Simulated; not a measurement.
**Si: an axial (c/a) deformation path**

The task, for Si: follow an axial (c/a) deformation at fixed volume.

This is Si in the hcp structure; at room conditions it is diamond.

Computed with an electronic-structure code (DFT LDA, scalar-relativistic, plane waves, PAW, unless a step's input says otherwise).

## 1. The structure to begin with

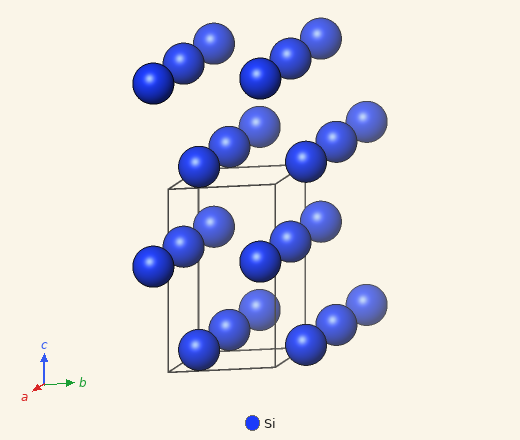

The starting structure, seen slightly off an axis (silicon blue). 3×2×2 cells are drawn.

As a file:

```xyz
2
Lattice="2.6656 0.0000 0.0000 -1.3328 2.3085 0.0000 0.0000 0.0000 4.5063" Properties=species:S:1:pos:R:3 pbc="T T T"
Si    0.0000    1.5390    1.1266
Si    1.3328    0.7695    3.3797
```

Source of the structure: the Materials Project (structure only).

## 2. Probe: one point at the start

The input, input.yaml:

```yaml
crystal:
  lattice:
    - [2.6655775094, 0.0, 0.0]
    - [-1.3327887547, 2.3084578389, 0.0]
    - [0.0, 0.0, 4.50626927]
  atoms:
    - { symbol: Si, position: [0.33333333, 0.66666667, 0.25] }
    - { symbol: Si, position: [0.66666667, 0.33333333, 0.75] }
basis:
  ecutwfc: 420
kpoints:
  mp_grid: { grid: [9, 9, 4] }
hamiltonian:
  xc: lda
scf:
  occupations: { method: gaussian, width: 0.1 }
output:
  forces: true
  stress: true
  eigenvalues: true
```

Launch:

```sh
dft run input.yaml --threads 1 --pin off --max-ram 1228MiB --backend cpu --events-out ev --progress --plain --runs-dir out
```

Log, shortened:

```text
Warning: RAYON_NUM_THREADS=1 ignored (pool sized by the plan → 1); use --threads N
[...]
Pseudopotentials: kind: paw
Pseudopotential: Si, paw, valence charge 4, recommended cutoff 420 eV (normal), Si.paw
Functional definition: SPW92
[...]
Crystal: 2 atoms, lattice volume = 27.729 Å³
Basis set: ecut = 420 eV, 549 PW (Γ)
Bands: 8, of which v1, the nominal top of the filled ones, is band 4 counted from 1 (3 counted from 0)
Symmetry: 24 space group operations
Space group: P63/mmc (ITA 194), of the structure as read, at distance tolerance 3.0e-5 Å
k-points: 36 of 324
[...]
SCF iter   1: F=—  HF=-1216.554591 eV  |F-HF|=—  |Δ(HF+E_count)|=         —  Δρ=4.65e-3  dr2=4.20e-3  ethr=1.77e-3  ⟨swp⟩=5.0  Hψ=2222  notcnv=0
[...]
SCF iter   6: F=-1216.553081 eV  HF=-1216.553081 eV  |F-HF|=1.36e-12  |Δ(HF+E_count)|=  4.89e-11  Δρ=6.30e-8  dr2=9.73e-13  ethr=1.85e-12  ⟨swp⟩=2.0  Hψ=1026  notcnv=0
[...]
SCF converged after 6 iterations
Free energy (F): -1216.553081 eV
[...]
E sigma→0 (E₀):  -1216.552457 eV
Entropy (-TS):   -0.001248 eV (-0.624 meV/atom)
Fermi energy:    11.306978 eV
[...]
--- Forces (eV/Å), atoms counted from 1 ---
  atom   1  Si     0.00000000     0.00000000     0.00000000
  atom   2  Si     0.00000000    -0.00000000     0.00000000
[...]
--- Stress (GPa, compression-positive) ---
        2.006149       0.000000       0.000000
        0.000000       2.006149       0.000000
        0.000000       0.000000      -6.015669
  P = ⅓ Tr σ = -0.6678 GPa (-6.678 kbar)
--- Band table (eV; the first three rows and the last of 36) ---
  k-point 0: bands = ["-3.6921", "2.8875", "3.7887", "20.0557", "20.0557", "21.3682", "21.3682", "21.8361"]
[...]
```

It took 1.1 s on 1 thread of an Arm CPU, shared host; peak memory 0.24 GiB.

The cell is taken as given, not relaxed at this level.

## 3. The reference: the undisturbed cell on the scan's mesh

The input, input.yaml:

```yaml
crystal:
  lattice:
    - [2.6655775094, 0.0, 0.0]
    - [-1.3327887547, 2.3084578389, 0.0]
    - [0.0, 0.0, 4.50626927]
  atoms:
    - { symbol: Si, position: [0.3333333333, 0.6666666667, 0.25] }
    - { symbol: Si, position: [0.6666666667, 0.3333333333, 0.75] }
basis:
  ecutwfc: 420
kpoints:
  mp_grid: { grid: [24, 24, 12] }
hamiltonian:
  xc: lda
scf:
  occupations: { method: gaussian, width: 0.15 }
output:
  forces: true
  stress: true
  eigenvalues: true
```

Launch:

```sh
dft run input.yaml --threads 1 --pin off --max-ram 1228MiB --backend cpu --events-out ev --progress --plain --runs-dir out
```

Log, shortened:

```text
Warning: RAYON_NUM_THREADS=1 ignored (pool sized by the plan → 1); use --threads N
[...]
[... 3 set-up lines as earlier in the session ...]
[...]
Crystal: 2 atoms, lattice volume = 27.729 Å³
Basis set: ecut = 420 eV, 549 PW (Γ)
Bands: 8, of which v1, the nominal top of the filled ones, is band 4 counted from 1 (3 counted from 0)
[... 2 set-up lines as earlier in the session ...]
k-points: 427 of 6912
[...]
SCF iter   1: F=—  HF=-1216.469752 eV  |F-HF|=—  |Δ(HF+E_count)|=         —  Δρ=4.52e-3  dr2=3.98e-3  ethr=1.77e-3  ⟨swp⟩=5.0  Hψ=25654  notcnv=0
[...]
SCF iter   6: F=-1216.468291 eV  HF=-1216.468291 eV  |F-HF|=1.59e-12  |Δ(HF+E_count)|=  1.21e-10  Δρ=1.67e-7  dr2=3.05e-12  ethr=5.08e-12  ⟨swp⟩=1.9  Hψ=11741  notcnv=0
[...]
SCF converged after 6 iterations
Free energy (F): -1216.468291 eV
[...]
E sigma→0 (E₀):  -1216.464044 eV
Entropy (-TS):   -0.008492 eV (-4.246 meV/atom)
Fermi energy:    11.117850 eV
[...]
--- Forces (eV/Å), atoms counted from 1 ---
  atom   1  Si     0.00000000     0.00000000     0.00000000
  atom   2  Si     0.00000000    -0.00000000     0.00000000
[...]
--- Stress (GPa, compression-positive) ---
       -0.808751       0.000000       0.000000
       -0.000000      -0.808751       0.000000
        0.000000       0.000000       0.455123
  P = ⅓ Tr σ = -0.3875 GPa (-3.875 kbar)
--- Band table (eV; the first three rows and the last of 427) ---
  k-point 0: bands = ["-3.6914", "2.8880", "3.7897", "20.0582", "20.0582", "21.3663", "21.3663", "21.8371"]
[...]
```

Run time: 8.8 s. Hardware: 1 thread of an Arm CPU, shared host; peak memory 0.36 GiB.

Reference values: F = -1216.4683 eV; pressure -0.39 GPa; largest force 0.000 eV/Å; gap on the mesh none (metal).

## 4. Variant: ecutwfc 700 eV, accuracy low

input.yaml: that of step 3 with these lines changed.

```diff
@@ -9,3 +9,3 @@
 basis:
-  ecutwfc: 420
+  ecutwfc: "700 eV"
 kpoints:
@@ -18,3 +18,4 @@
   forces: true
+  eigenvalues: true
   stress: true
-  eigenvalues: true
+accuracy: low
```

Launch:

```sh
dft run input.yaml --threads 1 --pin off --max-ram 1228MiB --backend cpu --events-out ev --progress --plain --runs-dir out
```

Log, shortened:

```text
Warning: RAYON_NUM_THREADS=1 ignored (pool sized by the plan → 1); use --threads N
[...]
[... 3 set-up lines as earlier in the session ...]
[...]
Crystal: 2 atoms, lattice volume = 27.729 Å³
Basis set: ecut = 700 eV, 1135 PW (Γ)
Bands: 8, of which v1, the nominal top of the filled ones, is band 4 counted from 1 (3 counted from 0)
[... 2 set-up lines as earlier in the session ...]
k-points: 427 of 6912
[...]
SCF iter   1: F=—  HF=-1216.471039 eV  |F-HF|=—  |Δ(HF+E_count)|=         —  Δρ=4.54e-3  dr2=4.00e-3  ethr=1.77e-3  ⟨swp⟩=5.0  Hψ=27126  notcnv=0
[...]
SCF iter   6: F=-1216.469622 eV  HF=-1216.469622 eV  |F-HF|=1.59e-12  |Δ(HF+E_count)|=  2.16e-11  Δρ=1.71e-7  dr2=2.93e-12  ethr=2.39e-12  ⟨swp⟩=1.9  Hψ=11932  notcnv=0
[...]
SCF converged after 6 iterations
Free energy (F): -1216.469622 eV
[...]
E sigma→0 (E₀):  -1216.465376 eV
Entropy (-TS):   -0.008492 eV (-4.246 meV/atom)
Fermi energy:    11.117626 eV
[...]
--- Forces (eV/Å), atoms counted from 1 ---
  atom   1  Si    -0.00000000     0.00000000     0.00000000
  atom   2  Si    -0.00000000    -0.00000000     0.00000000
[...]
--- Stress (GPa, compression-positive) ---
       -0.803284       0.000000       0.000000
        0.000000      -0.803284       0.000000
        0.000000       0.000000       0.453641
  P = ⅓ Tr σ = -0.3843 GPa (-3.843 kbar)
--- Band table (eV; the first three rows and the last of 427) ---
  k-point 0: bands = ["-3.6915", "2.8879", "3.7896", "20.0580", "20.0580", "21.3660", "21.3660", "21.8369"]
[...]
```

It took 16 s on 1 thread of an Arm CPU, shared host; peak memory 0.46 GiB.

| run | ending | energy change | pressure (GPa) | gap (eV) | force (eV/Å) | cycles | time |
| --- | --- | --- | --- | --- | --- | --- | --- |
| step 3 | converged | 0 | -0.4 | 0.00 | 0.00 | 6 | 8.8 s |
| variant | converged | -0.7 meV/atom | -0.4 | 0.00 | 0.00 | 6 | 16 s |

Changing the cutoff and accuracy level moves the energy by -0.7 meV/atom. Cost: 16 s against 8.8 s.

## 5. The scan: an axial (c/a) deformation path

At fixed volume and fractional coordinates, lengths along (0.000, 0.000, 1.000) are scaled against those across it; ρ is that ratio over its starting value.

## 6. Point ρ = 0.850

input.yaml: that of step 3 with these lines changed.

```diff
@@ -2,5 +2,5 @@
   lattice:
-    - [2.6655775094, 0.0, 0.0]
-    - [-1.3327887547, 2.3084578389, 0.0]
-    - [0.0, 0.0, 4.50626927]
+    - [2.8139627243, 0.0, 0.0]
+    - [-1.4069813622, 2.4369632046, 0.0]
+    - [0.0, 0.0, 4.0435525326]
   atoms:
```

Launch:

```sh
dft run input.yaml --threads 1 --pin off --max-ram 1228MiB --backend cpu --events-out ev --progress --plain --runs-dir out
```

Log, shortened:

```text
Warning: RAYON_NUM_THREADS=1 ignored (pool sized by the plan → 1); use --threads N
[...]
[... 3 set-up lines as earlier in the session ...]
[...]
Crystal: 2 atoms, lattice volume = 27.729 Å³
Basis set: ecut = 420 eV, 565 PW (Γ)
Bands: 8, of which v1, the nominal top of the filled ones, is band 4 counted from 1 (3 counted from 0)
[... 2 set-up lines as earlier in the session ...]
k-points: 427 of 6912
[...]
SCF iter   1: F=—  HF=-1216.406481 eV  |F-HF|=—  |Δ(HF+E_count)|=         —  Δρ=4.87e-3  dr2=4.64e-3  ethr=1.77e-3  ⟨swp⟩=5.1  Hψ=26316  notcnv=0
[...]
SCF iter   6: F=-1216.404796 eV  HF=-1216.404796 eV  |F-HF|=2.05e-12  |Δ(HF+E_count)|=  1.44e-10  Δρ=1.67e-7  dr2=4.18e-12  ethr=1.25e-11  ⟨swp⟩=1.7  Hψ=11756  notcnv=0
[...]
SCF converged after 6 iterations
Free energy (F): -1216.404796 eV
[...]
E sigma→0 (E₀):  -1216.400562 eV
Entropy (-TS):   -0.008468 eV (-4.234 meV/atom)
Fermi energy:    11.069811 eV
[...]
--- Forces (eV/Å), atoms counted from 1 ---
  atom   1  Si     0.00000000    -0.00000000     0.00000000
  atom   2  Si     0.00000000     0.00000000    -0.00000000
[...]
--- Stress (GPa, compression-positive) ---
       -0.444565       0.000000       0.000000
        0.000000      -0.444565      -0.000000
        0.000000      -0.000000       5.430768
  P = ⅓ Tr σ = 1.5139 GPa (15.139 kbar)
--- Band table (eV; the first three rows and the last of 427) ---
  k-point 0: bands = ["-3.7178", "4.6699", "5.3017", "17.2526", "17.2526", "19.1799", "19.1799", "21.7902"]
[...]
```

It took 9.4 s on 1 thread of an Arm CPU, shared host; peak memory 0.36 GiB.

## 7. Point ρ = 1.200

input.yaml: that of step 6 with these lines changed.

```diff
@@ -2,5 +2,5 @@
   lattice:
-    - [2.8139627243, 0.0, 0.0]
-    - [-1.4069813622, 2.4369632046, 0.0]
-    - [0.0, 0.0, 4.0435525326]
+    - [2.5084044741, 0.0, 0.0]
+    - [-1.2542022371, 2.1723419976, 0.0]
+    - [0.0, 0.0, 5.0886740867]
   atoms:
```

Launch:

```sh
dft run input.yaml --threads 1 --pin off --max-ram 1228MiB --backend cpu --events-out ev --progress --plain --runs-dir out
```

Log, shortened:

```text
Warning: RAYON_NUM_THREADS=1 ignored (pool sized by the plan → 1); use --threads N
[...]
[... 3 set-up lines as earlier in the session ...]
[...]
Crystal: 2 atoms, lattice volume = 27.729 Å³
Basis set: ecut = 420 eV, 527 PW (Γ)
Bands: 8, of which v1, the nominal top of the filled ones, is band 4 counted from 1 (3 counted from 0)
[... 2 set-up lines as earlier in the session ...]
k-points: 427 of 6912
[...]
SCF iter   1: F=—  HF=-1216.332791 eV  |F-HF|=—  |Δ(HF+E_count)|=         —  Δρ=3.72e-3  dr2=2.75e-3  ethr=1.77e-3  ⟨swp⟩=5.0  Hψ=26340  notcnv=0
[...]
SCF iter   6: F=-1216.332078 eV  HF=-1216.332078 eV  |F-HF|=0.00e0  |Δ(HF+E_count)|=  7.94e-10  Δρ=1.41e-7  dr2=2.87e-12  ethr=3.77e-11  ⟨swp⟩=2.0  Hψ=12001  notcnv=0
[...]
SCF converged after 6 iterations
Free energy (F): -1216.332078 eV
[...]
E sigma→0 (E₀):  -1216.327383 eV
Entropy (-TS):   -0.009391 eV (-4.695 meV/atom)
Fermi energy:    11.050836 eV
[...]
--- Forces (eV/Å), atoms counted from 1 ---
  atom   1  Si    -0.00000000     0.00000000     0.00000000
  atom   2  Si     0.00000000    -0.00000000     0.00000000
[...]
--- Stress (GPa, compression-positive) ---
        8.531846      -0.000000       0.000000
        0.000000       8.531846       0.000000
        0.000000       0.000000      -6.475543
  P = ⅓ Tr σ = 3.5294 GPa (35.294 kbar)
--- Band table (eV; the first three rows and the last of 427) ---
  k-point 0: bands = ["-3.8155", "0.4139", "3.2395", "16.6158", "18.2649", "23.3877", "23.3877", "23.8890"]
[...]
```

Wall time 9 s (1 thread of an Arm CPU, shared host); peak memory 0.36 GiB.

## 8. A further run, with the input changed

input.yaml: that of step 7 with these lines changed.

```diff
@@ -14,7 +14,12 @@
   xc: lda
+  pseudopotentials: { kind: nc }
 scf:
   occupations: { method: gaussian, width: 0.15 }
+  max_iter: 60
 output:
   forces: true
+  eigenvalues: true
   stress: true
-  eigenvalues: true
+magnetization:
+  spin_polarized: true
+  spin_orbit: true
```

Launch:

```sh
dft run input.yaml --threads 1 --pin off --max-ram 1228MiB --backend cpu --events-out ev --progress --plain --runs-dir out
```

Log:

```text
Error: 2 input errors — fix all and re-run
  1. inconsistent input (magnetization.spin_orbit, magnetization.noncollinear): true requires noncollinear: true — spin–orbit coupling acts on 2-spinor wavefunctions; set both flags
  2. inconsistent input (magnetization.spin_orbit, hamiltonian.pseudopotentials.kind): true requires a fully-relativistic hamiltonian.pseudopotentials.kind (nc_fr or paw_fr), or kind: all_electron without datasets and paw, which then solves Dirac's equation on LAPW. paw_fr resolves this project's PAW files (source: dft) by j as it reads them
```

Run time: 0.02 s. Hardware: 1 thread, shared host; peak memory 0.06 GiB.

## 9. What went wrong

The program refused the input before any cycle. Its message: «2 input errors — fix all and re-run 1. inconsistent input (magnetization.spin_orbit, magnetization.noncollinear): true requires noncollinear: true — spin–orbit coupling acts on 2-spinor wavefunctions; set both flags»

Look at the input: magnetization.spin_orbit is true. The potentials chosen hold no spin-orbit term, or the run isn't non-collinear.

What to do: delete magnetization.spin_orbit (the default then holds).

## 10. Point ρ = 0.920

input.yaml: that of step 7 with these lines changed.

```diff
@@ -2,5 +2,5 @@
   lattice:
-    - [2.5084044741, 0.0, 0.0]
-    - [-1.2542022371, 2.1723419976, 0.0]
-    - [0.0, 0.0, 5.0886740867]
+    - [2.7407034068, 0.0, 0.0]
+    - [-1.3703517034, 2.3735187745, 0.0]
+    - [0.0, 0.0, 4.2626108964]
   atoms:
@@ -20 +20,5 @@
   eigenvalues: true
+  write_density: true
+  write_potential: true
+  elf: true
+  volumetric_format: npy
```

Launch:

```sh
dft run input.yaml --threads 1 --pin off --max-ram 1228MiB --backend cpu --events-out ev --progress --plain --runs-dir out
```

Log, shortened:

```text
[...]
SCF converged after 6 iterations
Free energy (F): -1216.444450 eV
[...]
E sigma→0 (E₀):  -1216.439925 eV
Entropy (-TS):   -0.009051 eV (-4.525 meV/atom)
Fermi energy:    11.102490 eV
[...]
--- Forces (eV/Å), atoms counted from 1 ---
  atom   1  Si     0.00000000    -0.00000000     0.00000000
  atom   2  Si    -0.00000000     0.00000000     0.00000000
[...]
--- Stress (GPa, compression-positive) ---
       -1.304891       0.000000       0.000000
        0.000000      -1.304891      -0.000000
        0.000000      -0.000000       2.717145
  P = ⅓ Tr σ = 0.0358 GPa (0.358 kbar)
--- Band table (eV; the first three rows and the last of 427) ---
  k-point 0: bands = ["-3.6950", "4.0995", "4.1862", "18.5927", "18.5927", "20.2250", "20.2250", "23.1157"]
[...]
```

Run time: 12 s. Hardware: 1 thread of an Arm CPU, shared host; peak memory 0.35 GiB.

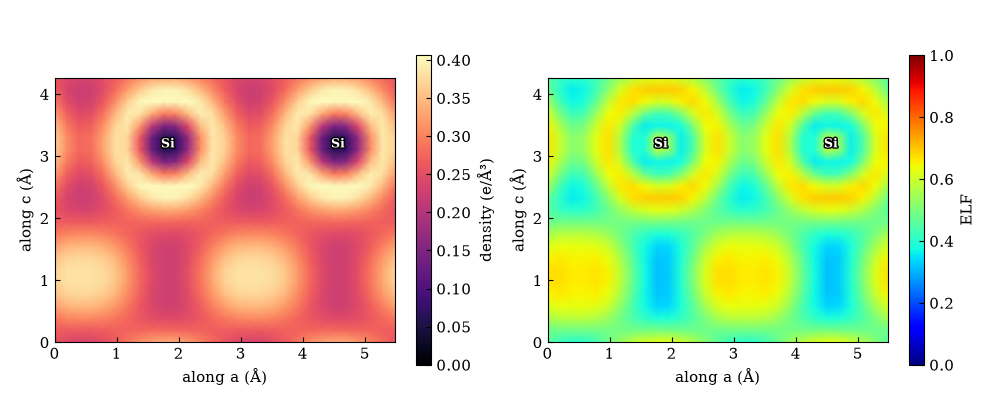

Density (left) and ELF (right) in a lattice plane of the grid's cell (edges 2.74 and 4.26 Å, at 0.333 of the third edge), which holds Si. Only atoms in the plane are labelled. Both are smooth fields of the valence electrons: close to the nuclei they are not physical.

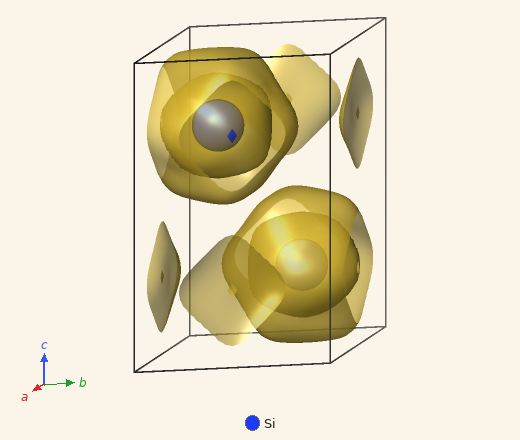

Surface of ELF = 0.63, drawn in one cell.

Maxima of ELF outside the ion cores: 0.69 in the shell around Si, 0.9 Å from Si.

## 11. ρ = 1.100

The input, input.yaml:

```yaml
crystal:
  lattice:
    - [2.5822230512, 0.0, 0.0]
    - [-1.2911115256, 2.2362707606, 0.0]
    - [0.0, 0.0, 4.8018906136]
  atoms:
    - { symbol: Si, position: [0.3333333333, 0.6666666667, 0.25] }
    - { symbol: Si, position: [0.6666666667, 0.3333333333, 0.75] }
basis:
  ecutwfc: 420
kpoints:
  mp_grid: { grid: [24, 24, 12] }
hamiltonian:
  xc: lda
scf:
  occupations: { method: gaussian, width: 0.15 }
output:
  forces: true
  stress: true
  eigenvalues: true
```

Launch:

```sh
dft run input.yaml --threads 1 --pin off --max-ram 1228MiB --backend cpu --events-out ev --progress --plain --runs-dir out
```

Log, shortened:

```text
Warning: RAYON_NUM_THREADS=1 ignored (pool sized by the plan → 1); use --threads N
[...]
[... 3 set-up lines as earlier in the session ...]
[...]
Crystal: 2 atoms, lattice volume = 27.729 Å³
Basis set: ecut = 420 eV, 563 PW (Γ)
Bands: 8, of which v1, the nominal top of the filled ones, is band 4 counted from 1 (3 counted from 0)
[... 2 set-up lines as earlier in the session ...]
k-points: 427 of 6912
[...]
SCF iter   1: F=—  HF=-1216.437391 eV  |F-HF|=—  |Δ(HF+E_count)|=         —  Δρ=4.08e-3  dr2=3.37e-3  ethr=1.77e-3  ⟨swp⟩=5.0  Hψ=25654  notcnv=0
[...]
SCF iter   6: F=-1216.436209 eV  HF=-1216.436209 eV  |F-HF|=1.82e-12  |Δ(HF+E_count)|=  1.41e-11  Δρ=1.48e-7  dr2=2.85e-12  ethr=1.92e-12  ⟨swp⟩=1.8  Hψ=11634  notcnv=0
the search or the solves at the SCF's close seem to have found levels that the self-consistency loop had missed (the run counts 2). By its estimate they hold under 1e-12 electrons; where the run keeps them, the occupations were computed again with them
[...]
SCF converged after 6 iterations
Free energy (F): -1216.436209 eV
[...]
E sigma→0 (E₀):  -1216.431799 eV
Entropy (-TS):   -0.008819 eV (-4.410 meV/atom)
Fermi energy:    11.109888 eV
[...]
--- Forces (eV/Å), atoms counted from 1 ---
  atom   1  Si     0.00000000     0.00000000     0.00000000
  atom   2  Si     0.00000000    -0.00000000     0.00000000
[...]
--- Stress (GPa, compression-positive) ---
        2.656410       0.000000       0.000000
        0.000000       2.656410       0.000000
        0.000000       0.000000      -3.002798
  P = ⅓ Tr σ = 0.7700 GPa (7.700 kbar)
--- Band table (eV; the first three rows and the last of 427) ---
  k-point 0: bands = ["-3.7275", "1.5669", "3.4559", "19.0851", "20.1540", "21.7860", "21.7860", "22.6964"]
[...]
```

Wall time 12 s (1 thread of an Arm CPU, shared host); peak memory 0.36 GiB.

## 12. Changed: ecutwfc 400 eV, lower_state_search off, accuracy medium

input.yaml: that of step 11 with these lines changed.

```diff
@@ -9,3 +9,3 @@
 basis:
-  ecutwfc: 420
+  ecutwfc: "400 eV"
 kpoints:
@@ -16,5 +16,7 @@
   occupations: { method: gaussian, width: 0.15 }
+  lower_state_search: "off"
 output:
   forces: true
+  eigenvalues: true
   stress: true
-  eigenvalues: true
+accuracy: medium
```

Launch:

```sh
dft run input.yaml --threads 1 --pin off --max-ram 1228MiB --backend cpu --events-out ev --progress --plain --runs-dir out
```

Log, shortened:

```text
Warning: basis.ecutwfc = 400 eV is below the records' recommended 420 eV, and the density's cutoff is lower with it unless basis.ecutrho_ratio is high enough to keep the records' density cutoff: compare with a run at a higher cutoff
Warning: RAYON_NUM_THREADS=1 ignored (pool sized by the plan → 1); use --threads N
[...]
[... 3 set-up lines as earlier in the session ...]
[...]
Crystal: 2 atoms, lattice volume = 27.729 Å³
Basis set: ecut = 400 eV, 513 PW (Γ)
Bands: 8, of which v1, the nominal top of the filled ones, is band 4 counted from 1 (3 counted from 0)
[... 2 set-up lines as earlier in the session ...]
k-points: 427 of 6912
[...]
SCF iter   1: F=—  HF=-1216.436418 eV  |F-HF|=—  |Δ(HF+E_count)|=         —  Δρ=4.08e-3  dr2=3.37e-3  ethr=1.77e-3  ⟨swp⟩=4.9  Hψ=25683  notcnv=0
[...]
SCF iter   6: F=-1216.435246 eV  HF=-1216.435246 eV  |F-HF|=1.14e-12  |Δ(HF+E_count)|=  1.86e-11  Δρ=1.53e-7  dr2=3.08e-12  ethr=2.05e-12  ⟨swp⟩=1.8  Hψ=11908  notcnv=0
the search or the solves at the SCF's close seem to have found levels that the self-consistency loop had missed (the run counts 2). By its estimate they hold under 1e-12 electrons; where the run keeps them, the occupations were computed again with them
[...]
SCF converged after 6 iterations
Free energy (F): -1216.435246 eV
[...]
E sigma→0 (E₀):  -1216.430837 eV
Entropy (-TS):   -0.008819 eV (-4.409 meV/atom)
Fermi energy:    11.110067 eV
[...]
--- Forces (eV/Å), atoms counted from 1 ---
  atom   1  Si     0.00000000     0.00000000     0.00000000
  atom   2  Si     0.00000000    -0.00000000     0.00000000
[...]
--- Stress (GPa, compression-positive) ---
        2.655084       0.000000       0.000000
        0.000000       2.655084       0.000000
        0.000000       0.000000      -2.994634
  P = ⅓ Tr σ = 0.7718 GPa (7.718 kbar)
--- Band table (eV; the first three rows and the last of 427) ---
  k-point 0: bands = ["-3.7275", "1.5669", "3.4562", "19.0851", "20.1542", "21.7866", "21.7866", "22.6971"]
[...]
```

Run time: 11 s. Hardware: 1 thread of an Arm CPU, shared host; peak memory 0.35 GiB.

| run | ending | energy change | pressure (GPa) | gap (eV) | force (eV/Å) | cycles | time |
| --- | --- | --- | --- | --- | --- | --- | --- |
| step 11 | converged | 0 | 0.8 | 0.00 | 0.00 | 6 | 12 s |
| variant | converged | +0.5 meV/atom | 0.8 | 0.00 | 0.00 | 6 | 11 s |

Changing the cutoff, search for lower states and accuracy level hardly moves the energy: +0.5 meV/atom.

[end of part 1 of 2]

Hardware used for the timed runs behind this: one thread of Intel Xeon Platinum 8259CL (Skylake/Cascade Lake) or Intel Xeon at 2.5 GHz (Skylake/Cascade Lake), where recorded. Some machines were shared with other jobs. The program was a development build.
